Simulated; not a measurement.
C2H2F3I: molecular dynamics

The run: molecular dynamics of C2H2F3I. Method and program: RKS BLYP-d3bj/def2-SVP.

The geometry comes from this level: PBE0-D4/def2-TZVP. Figures and captions count atoms from 1; the log counts them from 0 in places.

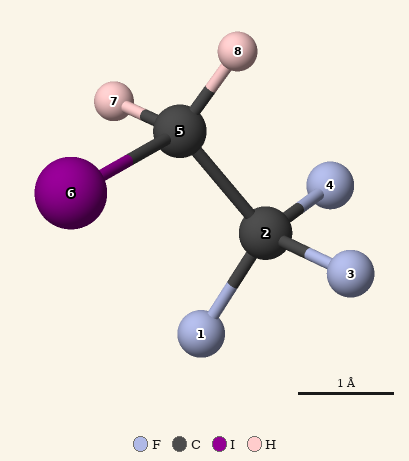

Fig. 1: The input geometry (ball-and-stick view, seen at a tilt; atoms are numbered from 1 in the order of the input). Bond lengths as drawn: C–C 1.51 Å, C–F 1.33 to 1.34 Å, C–H 1.09 Å and C–I 2.12 Å.

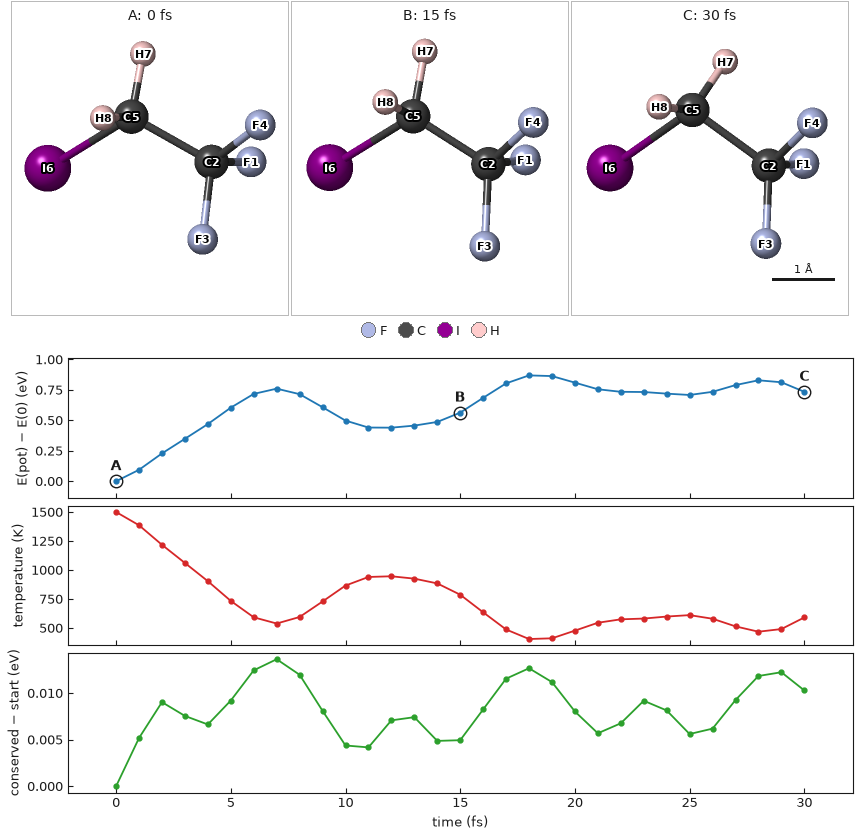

Fig. 2: Frames of the molecular dynamics (ball-and-stick, seen at a tilt) above the curves, on which the letters mark them. The trajectory kept here has 31 frames over 30 fs. The temperature starts at 1500 K, ranges from 405 to 1500 K and averages 547 K over the second half. The potential energy ends 0.734 eV above its first value. The conserved quantity stays within 0.014 eV. After an unweighted best fit of the last frame on the first, the root-mean-square displacement is 0.18 Å, and H7 has moved furthest (0.34 Å).

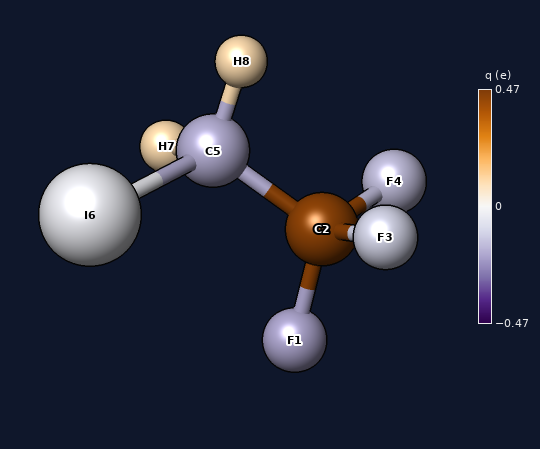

Fig. 3: Mulliken charges, as the colour of each atom (ball-and-stick view, seen at a tilt; atoms are numbered from 1 in the order of the input). By element: F −0.19 to −0.10, C −0.18 to +0.44, I −0.03 and H +0.10 e.

These pictures come from the run below.

### Input file
```yaml
crystal:
  periodic: [false, false, false]
  atoms:
    - {symbol: F, position_ang: [-0.628145, -1.042377, 1.244164]}
    - {symbol: C, position_ang: [0.243812, -0.664083, 0.309135]}
    - {symbol: F, position_ang: [1.417352, -0.449512, 0.904499]}
    - {symbol: F, position_ang: [0.404417, -1.699597, -0.531121]}
    - {symbol: C, position_ang: [-0.232908, 0.530976, -0.475789]}
    - {symbol: I, position_ang: [-0.533089, 2.255324, 0.725806]}
    - {symbol: H, position_ang: [-1.181730, 0.289440, -0.947835]}
    - {symbol: H, position_ang: [0.510312, 0.779830, -1.228866]}
basis:
  gaussian: {orbitals: def2-SVP}
hamiltonian: {xc: {name: BLYP}, dispersion: d3bj}
md: {timestep: 1 fs, n_steps: 30, ensemble: nvt_nose_hoover, temperature: 1500, initial_velocities: maxwell_boltzmann, seed: 898}
```

Run as:
```bash
dft run in.yaml --threads 4 --pin off --events-out ev --progress --plain --max-ram 10444MiB
```

### What the program printed
```
Functional definition: BLYP
  name "BLYP"
  cite "Becke, Phys. Rev. A 38, 3098 (1988) doi:10.1103/PhysRevA.38.3098"
  cite "Lee, Yang & Parr, Phys. Rev. B 37, 785 (1988) doi:10.1103/PhysRevB.37.785"
  parameter beta = 0.0042
  parameter a = 0.04918
  parameter b = 0.132
  parameter c = 0.2533
  parameter d = 0.349
  exchange = b88_x(beta = beta)
  correlation = lyp_c(a = a, b = b, c = c, d = d)
1192 factors; their error is unknown
mean field evaluation 1: about -18340.6153 eV, gradient 5.7e1 eV
mean field evaluation 2: about -18329.2501 eV, gradient 8.5e1 eV
mean field evaluation 4: about -18347.1289 eV, gradient 5.2e0 eV
mean field evaluation 8: about -18347.1853 eV, gradient 1.6e-1 eV
mean field evaluation 16: about -18347.1246 eV, gradient 2.8e-4 eV
mean field -18347.12455919 eV, -674.2443914225 hartree, gradient 1.3e-5 eV, S^2 0.000000; 0 other end points of the search recorded, 0 dependent functions left out
the calculation of the forces begins
reference -18347.12482134 eV, -674.2444010564 hartree; 33, 33 occupied and 73, 73 virtual orbitals, 1192 factors
md step     0: t =     0.00 fs  T =  1500.0 K  F+E_penalty+E_count = -18347.50719025 eV  E_kin = 1.163340 eV  conserved = -18346.34385026 eV  (28 SCF iters)
these checks for a lower state are left out or cut short: starts, cluster_reference, orbital_swaps, neighbouring_geometries, increment
1192 factors; their error is unknown
mean field -18347.02928071 eV, -674.2408900029 hartree, gradient 1.7e-5 eV, S^2 0.000000; 0 other end points of the search recorded, 0 dependent functions left out
the calculation of the forces begins
reference -18347.02954190 eV, -674.2408996014 hartree; 33, 33 occupied and 73, 73 virtual orbitals, 1192 factors
md step     1: t =     1.00 fs  T =  1385.7 K  F+E_penalty+E_count = -18347.41336749 eV  E_kin = 1.074702 eV  conserved = -18346.33866738 eV  (30 SCF iters, 3 dispersion substeps)
[... from here on the SCF iterations and repeated set-up lines of each step are left out, up to the last step ...]
md step     2: t =     2.00 fs  T =  1217.1 K  F+E_penalty+E_count = -18347.27873939 eV  E_kin = 0.943941 eV  conserved = -18346.33481860 eV  (31 SCF iters, 3 dispersion substeps)
md step     3: t =     3.00 fs  T =  1060.6 K  F+E_penalty+E_count = -18347.15875875 eV  E_kin = 0.822529 eV  conserved = -18346.33629821 eV  (30 SCF iters, 3 dispersion substeps)
md step     4: t =     4.00 fs  T =   903.5 K  F+E_penalty+E_count = -18347.03778718 eV  E_kin = 0.700724 eV  conserved = -18346.33721702 eV  (30 SCF iters, 3 dispersion substeps)
md step     5: t =     5.00 fs  T =   733.3 K  F+E_penalty+E_count = -18346.90306334 eV  E_kin = 0.568695 eV  conserved = -18346.33464410 eV  (30 SCF iters, 3 dispersion substeps)
md step     6: t =     6.00 fs  T =   592.0 K  F+E_penalty+E_count = -18346.79010950 eV  E_kin = 0.459135 eV  conserved = -18346.33140081 eV  (30 SCF iters, 3 dispersion substeps)
md step     7: t =     7.00 fs  T =   538.3 K  F+E_penalty+E_count = -18346.74705201 eV  E_kin = 0.417452 eV  conserved = -18346.33020751 eV  (30 SCF iters, 3 dispersion substeps)
md step     8: t =     8.00 fs  T =   594.7 K  F+E_penalty+E_count = -18346.79224541 eV  E_kin = 0.461213 eV  conserved = -18346.33187925 eV  (32 SCF iters, 3 dispersion substeps)
md step     9: t =     9.00 fs  T =   728.4 K  F+E_penalty+E_count = -18346.89949223 eV  E_kin = 0.564926 eV  conserved = -18346.33575403 eV  (30 SCF iters, 3 dispersion substeps)
md step    10: t =    10.00 fs  T =   865.7 K  F+E_penalty+E_count = -18347.00919681 eV  E_kin = 0.671386 eV  conserved = -18346.33947382 eV  (30 SCF iters, 3 dispersion substeps)
md step    11: t =    11.00 fs  T =   939.8 K  F+E_penalty+E_count = -18347.06629121 eV  E_kin = 0.728874 eV  conserved = -18346.33967754 eV  (31 SCF iters, 3 dispersion substeps)
md step    12: t =    12.00 fs  T =   945.8 K  F+E_penalty+E_count = -18347.06737074 eV  E_kin = 0.733536 eV  conserved = -18346.33677371 eV  (30 SCF iters, 3 dispersion substeps)
md step    13: t =    13.00 fs  T =   925.4 K  F+E_penalty+E_count = -18347.05046933 eV  E_kin = 0.717705 eV  conserved = -18346.33643249 eV  (31 SCF iters, 3 dispersion substeps)
md step    14: t =    14.00 fs  T =   884.3 K  F+E_penalty+E_count = -18347.02036570 eV  E_kin = 0.685812 eV  conserved = -18346.33898102 eV  (31 SCF iters, 3 dispersion substeps)
md step    15: t =    15.00 fs  T =   786.9 K  F+E_penalty+E_count = -18346.94400992 eV  E_kin = 0.610287 eV  conserved = -18346.33890635 eV  (31 SCF iters, 3 dispersion substeps)
md step    16: t =    16.00 fs  T =   635.2 K  F+E_penalty+E_count = -18346.82236358 eV  E_kin = 0.492642 eV  conserved = -18346.33560102 eV  (31 SCF iters, 3 dispersion substeps)
md step    17: t =    17.00 fs  T =   487.0 K  F+E_penalty+E_count = -18346.70352586 eV  E_kin = 0.377707 eV  conserved = -18346.33229839 eV  (30 SCF iters, 3 dispersion substeps)
md step    18: t =    18.00 fs  T =   404.7 K  F+E_penalty+E_count = -18346.63804743 eV  E_kin = 0.313872 eV  conserved = -18346.33117871 eV  (30 SCF iters, 3 dispersion substeps)
md step    19: t =    19.00 fs  T =   410.8 K  F+E_penalty+E_count = -18346.64371982 eV  E_kin = 0.318587 eV  conserved = -18346.33266296 eV  (31 SCF iters, 3 dispersion substeps)
md step    20: t =    20.00 fs  T =   477.0 K  F+E_penalty+E_count = -18346.69763059 eV  E_kin = 0.369965 eV  conserved = -18346.33582186 eV  (31 SCF iters, 3 dispersion substeps)
md step    21: t =    21.00 fs  T =   545.1 K  F+E_penalty+E_count = -18346.75195339 eV  E_kin = 0.422722 eV  conserved = -18346.33816225 eV  (31 SCF iters, 3 dispersion substeps)
md step    22: t =    22.00 fs  T =   574.5 K  F+E_penalty+E_count = -18346.77284615 eV  E_kin = 0.445593 eV  conserved = -18346.33709025 eV  (31 SCF iters, 3 dispersion substeps)
md step    23: t =    23.00 fs  T =   581.1 K  F+E_penalty+E_count = -18346.77454787 eV  E_kin = 0.450709 eV  conserved = -18346.33466791 eV  (31 SCF iters, 3 dispersion substeps)
md step    24: t =    24.00 fs  T =   598.5 K  F+E_penalty+E_count = -18346.78797338 eV  E_kin = 0.464164 eV  conserved = -18346.33571014 eV  (31 SCF iters, 3 dispersion substeps)
md step    25: t =    25.00 fs  T =   610.8 K  F+E_penalty+E_count = -18346.79890614 eV  E_kin = 0.473720 eV  conserved = -18346.33824347 eV  (31 SCF iters, 3 dispersion substeps)
md step    26: t =    26.00 fs  T =   579.6 K  F+E_penalty+E_count = -18346.77293283 eV  E_kin = 0.449524 eV  conserved = -18346.33766290 eV  (31 SCF iters, 3 dispersion substeps)
md step    27: t =    27.00 fs  T =   513.8 K  F+E_penalty+E_count = -18346.71768875 eV  E_kin = 0.398502 eV  conserved = -18346.33459481 eV  (31 SCF iters, 3 dispersion substeps)
md step    28: t =    28.00 fs  T =   467.8 K  F+E_penalty+E_count = -18346.67829330 eV  E_kin = 0.362780 eV  conserved = -18346.33200925 eV  (30 SCF iters, 3 dispersion substeps)
md step    29: t =    29.00 fs  T =   490.6 K  F+E_penalty+E_count = -18346.69450390 eV  E_kin = 0.380512 eV  conserved = -18346.33160453 eV  (30 SCF iters, 3 dispersion substeps)
these checks for a lower state are left out or cut short: starts, cluster_reference, orbital_swaps, neighbouring_geometries, increment
1192 factors; their error is unknown
mean field -18346.38671251 eV, -674.2172760573 hartree, gradient 2.1e-5 eV, S^2 0.000000; 0 other end points of the search recorded, 0 dependent functions left out
the calculation of the forces begins
reference -18346.38697233 eV, -674.2172856055 hartree; 33, 33 occupied and 73, 73 virtual orbitals, 1192 factors
1192 factors; their error is unknown
mean field evaluation 256: about -18346.1936 eV, gradient 1.0e1 eV
mean field -18346.38671251 eV, -674.2172760573 hartree, gradient 2.5e-5 eV, S^2 0.000000; 1 other end points of the search recorded, 0 dependent functions left out
the calculation of the forces begins
reference -18346.38697233 eV, -674.2172856055 hartree; 33, 33 occupied and 73, 73 virtual orbitals, 1192 factors
md step    30: t =    30.00 fs  T =   590.7 K  F+E_penalty+E_count = -18346.77273987 eV  E_kin = 0.458111 eV  conserved = -18346.33356156 eV  (30 SCF iters, 3 dispersion substeps)
Total energy: -18346.77299969 eV, -674.2314718491 hartree
Atom 0 at    -0.693678    -0.895690     1.316734 Å, force     1.400802    -0.435172    -1.208901 eV/Å
Atom 1 at     0.294840    -0.609592     0.335012 Å, force    -1.093325     0.440200    -0.522931 eV/Å
Atom 2 at     1.464956    -0.491287     0.962111 Å, force     0.001258     0.267119     0.021340 eV/Å
Atom 3 at     0.414637    -1.579558    -0.610090 Å, force     0.093783    -1.553245     0.653483 eV/Å
Atom 4 at    -0.288942     0.504072    -0.569005 Å, force     0.186471    -0.207055     2.002768 eV/Å
Atom 5 at    -0.529624     2.220892     0.722985 Å, force    -0.191447     1.084841     0.167540 eV/Å
Atom 6 at    -1.324919     0.020431    -0.582893 Å, force     0.876798     1.100950    -1.490097 eV/Å
Atom 7 at     0.422258     0.815176    -1.401485 Å, force    -1.274339    -0.697638     0.376797 eV/Å
Dipole moment:    -0.000478     0.023459    -0.293578 e Å
```

### Trajectory as extended XYZ (Å, eV, eV/Å), 12 of the 31 frames kept, from step=0 to step=30
```
8
Properties=species:S:1:pos:R:3:forces:R:3 step=0 time_fs=0.0 energy=-18347.50719 temperature=1500.0
F    -0.6281   -1.0424    1.2442   -0.7904  -0.2467   0.7708
C     0.2438   -0.6641    0.3091   -0.0732   0.1482  -0.1823
F     1.4174   -0.4495    0.9045    0.9906   0.2695   0.4751
F     0.4044   -1.6996   -0.5311    0.1063  -0.8106  -0.7743
C    -0.2329    0.5310   -0.4758    0.0457  -0.2139  -0.0982
I    -0.5331    2.2553    0.7258   -0.1637   0.8548   0.5061
H    -1.1817    0.2894   -0.9478   -0.4632  -0.1181  -0.2813
H     0.5103    0.7798   -1.2289    0.3477   0.1169  -0.4160
8
Properties=species:S:1:pos:R:3:forces:R:3 step=3 time_fs=3.0 energy=-18347.15876 temperature=1060.6
F    -0.6355   -1.0070    1.2348   -1.6925  -1.2095   1.9998
C     0.2122   -0.6853    0.3219    2.2904   2.4551  -0.6892
F     1.4514   -0.4537    0.9182   -0.5196  -0.0547  -0.0553
F     0.4056   -1.6633   -0.5402   -0.0185  -1.7297  -0.9894
C    -0.2539    0.5359   -0.4659    0.5786  -0.7098   1.4975
I    -0.5320    2.2462    0.7220   -0.1620   1.4258   1.0359
H    -1.2574    0.3266   -0.7680   -0.7400  -0.2689  -1.3492
H     0.5507    0.8087   -1.1142    0.2636   0.0917  -1.4500
8
Properties=species:S:1:pos:R:3:forces:R:3 step=5 time_fs=5.0 energy=-18346.90306 temperature=733.3
F    -0.6444   -0.9861    1.2333   -1.9551  -1.6377   2.4840
C     0.1991   -0.6907    0.3278    3.1604   3.2059  -0.9946
F     1.4731   -0.4565    0.9274   -1.1963  -0.1742  -0.2644
F     0.4065   -1.6433   -0.5487   -0.0777  -2.0518  -0.9494
C    -0.2657    0.5367   -0.4538    0.1983  -0.6565   0.2301
I    -0.5313    2.2407    0.7199   -0.1565   1.7666   1.3274
H    -1.3440    0.3385   -0.7085    1.0983  -0.0429  -1.1283
H     0.5918    0.8328   -1.1028   -1.0714  -0.4095  -0.7047
8
Properties=species:S:1:pos:R:3:forces:R:3 step=8 time_fs=8.0 energy=-18346.79225 temperature=594.7
F    -0.6649   -0.9611    1.2403   -1.2864  -1.7034   2.0457
C     0.1985   -0.6798    0.3311    3.0354   2.7730  -0.6088
F     1.5010   -0.4614    0.9401   -1.8924  -0.2089  -0.5199
F     0.4073   -1.6209   -0.5649   -0.1424  -1.9386  -0.5581
C    -0.2821    0.5342   -0.4350    0.2453  -0.2595  -0.8955
I    -0.5304    2.2334    0.7174   -0.1600   2.0904   1.5351
H    -1.3891    0.3524   -0.6981    1.7730  -0.1248  -0.8425
H     0.5717    0.8374   -1.1313   -1.5724  -0.6283  -0.1561
8
Properties=species:S:1:pos:R:3:forces:R:3 step=11 time_fs=11.0 energy=-18347.06629 temperature=939.8
F    -0.6911   -0.9437    1.2563    0.1632  -1.2526   0.7560
C     0.2193   -0.6496    0.3303    1.8467   0.9723   0.3553
F     1.5203   -0.4673    0.9503   -2.3061  -0.1071  -0.7439
F     0.4076   -1.6072   -0.5836   -0.1543  -1.2853   0.0930
C    -0.2964    0.5297   -0.4217    1.1133   0.1394  -0.3493
I    -0.5296    2.2275    0.7160   -0.1944   2.1751   1.4505
H    -1.3018    0.3528   -0.7616   -0.5383  -0.6187  -0.7542
H     0.4308    0.7936   -1.1817    0.0700  -0.0231  -0.8075
8
Properties=species:S:1:pos:R:3:forces:R:3 step=14 time_fs=14.0 energy=-18347.02037 temperature=884.3
F    -0.7166   -0.9320    1.2759    1.4400  -0.6966  -0.3046
C     0.2534   -0.6124    0.3317    0.5338  -1.1046   0.7857
F     1.5292   -0.4736    0.9573   -2.3696   0.0704  -0.8269
F     0.4072   -1.5993   -0.6018   -0.0732  -0.5269   0.7633
C    -0.3032    0.5264   -0.4118    0.7840   0.5761  -1.5345
I    -0.5290    2.2231    0.7156   -0.2727   2.0961   1.1833
H    -1.2475    0.3023   -0.8850   -0.9477  -0.6871   0.2244
H     0.2896    0.7453   -1.2943    0.9054   0.2724  -0.2908
8
Properties=species:S:1:pos:R:3:forces:R:3 step=16 time_fs=16.0 energy=-18346.82236 temperature=635.2
F    -0.7303   -0.9261    1.2885    2.0027  -0.4091  -0.7155
C     0.2789   -0.5910    0.3356   -0.3177  -2.0756   0.6213
F     1.5291   -0.4777    0.9598   -2.1517   0.1833  -0.7484
F     0.4067   -1.5957   -0.6123    0.0304  -0.1583   1.1189
C    -0.3043    0.5262   -0.4106   -0.1265   0.4433  -3.7780
I    -0.5286    2.2210    0.7157   -0.3357   2.0244   1.0192
H    -1.2583    0.2358   -0.9634    0.3248  -0.1766   1.4124
H     0.2358    0.7252   -1.3880    0.5735   0.1687   1.0701
8
Properties=species:S:1:pos:R:3:forces:R:3 step=19 time_fs=19.0 energy=-18346.64372 temperature=410.8
F    -0.7431   -0.9187    1.3046    2.4798  -0.1344  -1.0705
C     0.3144   -0.5717    0.3447   -1.7622  -2.4144  -0.1458
F     1.5211   -0.4830    0.9610   -1.4291   0.2985  -0.4264
F     0.4062   -1.5906   -0.6236    0.2105   0.0561   1.4372
C    -0.3067    0.5281   -0.4315   -0.1919  -0.2888  -3.6948
I    -0.5283    2.2189    0.7166   -0.4204   1.8566   0.7684
H    -1.2494    0.1280   -0.9773    0.5523   0.3665   1.7114
H     0.1961    0.7079   -1.4483    0.5610   0.2597   1.4204
8
Properties=species:S:1:pos:R:3:forces:R:3 step=22 time_fs=22.0 energy=-18346.77285 temperature=574.5
F    -0.7447   -0.9119    1.3159    2.6192  -0.0285  -1.2883
C     0.3372   -0.5692    0.3527   -3.0052  -1.7995  -1.0114
F     1.5067   -0.4871    0.9602   -0.4223   0.3219   0.0526
F     0.4066   -1.5855   -0.6284    0.3295  -0.0969   1.5039
C    -0.3099    0.5281   -0.4768    0.8824  -0.6300   0.3755
I    -0.5283    2.2181    0.7179   -0.4596   1.6038   0.5113
H    -1.2057    0.0458   -0.8549   -1.0303   0.1121   0.3618
H     0.2087    0.7142   -1.4025    1.0863   0.5171  -0.5053
8
Properties=species:S:1:pos:R:3:forces:R:3 step=25 time_fs=25.0 energy=-18346.79891 temperature=610.8
F    -0.7344   -0.9053    1.3213    2.4406  -0.0943  -1.3699
C     0.3390   -0.5797    0.3537   -3.2085  -0.9556  -1.3685
F     1.4901   -0.4897    0.9596    0.2927   0.2835   0.3843
F     0.4084   -1.5808   -0.6265    0.3328  -0.5012   1.3755
C    -0.3073    0.5237   -0.5214    1.0276  -0.7917   1.8371
I    -0.5286    2.2184    0.7196   -0.4063   1.3743   0.3481
H    -1.2359   -0.0215   -0.6969   -0.6186   0.6174  -0.6565
H     0.3047    0.7602   -1.3855    0.1397   0.0677  -0.5501
8
Properties=species:S:1:pos:R:3:forces:R:3 step=27 time_fs=27.0 energy=-18346.71769 temperature=513.8
F    -0.7213   -0.9011    1.3215    2.1445  -0.2120  -1.3429
C     0.3273   -0.5909    0.3490   -2.6611  -0.3811  -1.2336
F     1.4796   -0.4907    0.9601    0.3535   0.2620   0.3638
F     0.4105   -1.5788   -0.6216    0.2703  -0.8826   1.1680
C    -0.3013    0.5177   -0.5441    0.6190  -0.8374   1.4635
I    -0.5289    2.2191    0.7209   -0.3300   1.2528   0.2734
H    -1.2912   -0.0416   -0.6183    0.6628   1.3099  -1.1029
H     0.3828    0.7976   -1.4036   -1.0589  -0.5117   0.4107
8
Properties=species:S:1:pos:R:3:forces:R:3 step=30 time_fs=30.0 energy=-18346.77274 temperature=590.7
F    -0.6937   -0.8957    1.3167    1.4008  -0.4352  -1.2089
C     0.2948   -0.6096    0.3350   -1.0933   0.4402  -0.5229
F     1.4650   -0.4913    0.9621    0.0013   0.2671   0.0213
F     0.4146   -1.5796   -0.6101    0.0938  -1.5532   0.6535
C    -0.2889    0.5041   -0.5690    0.1865  -0.2071   2.0028
I    -0.5296    2.2209    0.7230   -0.1914   1.0848   0.1675
H    -1.3249    0.0204   -0.5829    0.8768   1.1010  -1.4901
H     0.4223    0.8152   -1.4015   -1.2743  -0.6976   0.3768
```

### Results in brief

```tsv
quantity	value
outcome	finished
mean temperature over the second half	547 K
trajectory	30 steps, 30 fs
ensemble	nvt_nose_hoover
temperature in the input	1500 K
time step	1 fs
potential energy (last step)	−18346.7730 eV
mean-field energy (last step)	−18346.3870 eV
dispersion energy (last step)	−0.3860 eV
SCF solution under orbital rotations (last step)	stable
largest force (length of the vector) (last step)	2.050 eV/Å
dipole moment (last step)	1.41 D
hardware	4 threads of Arm Neoverse V2, 23 GiB of memory available, shared host
wall time	31 s (CPU time 1.9 min)
peak memory	0.46 GiB
```

### Remarks

So short a trajectory is not equilibrated. The mean temperature stays far from the 1500 K of the thermostat over the second half: the run isn't equilibrated.
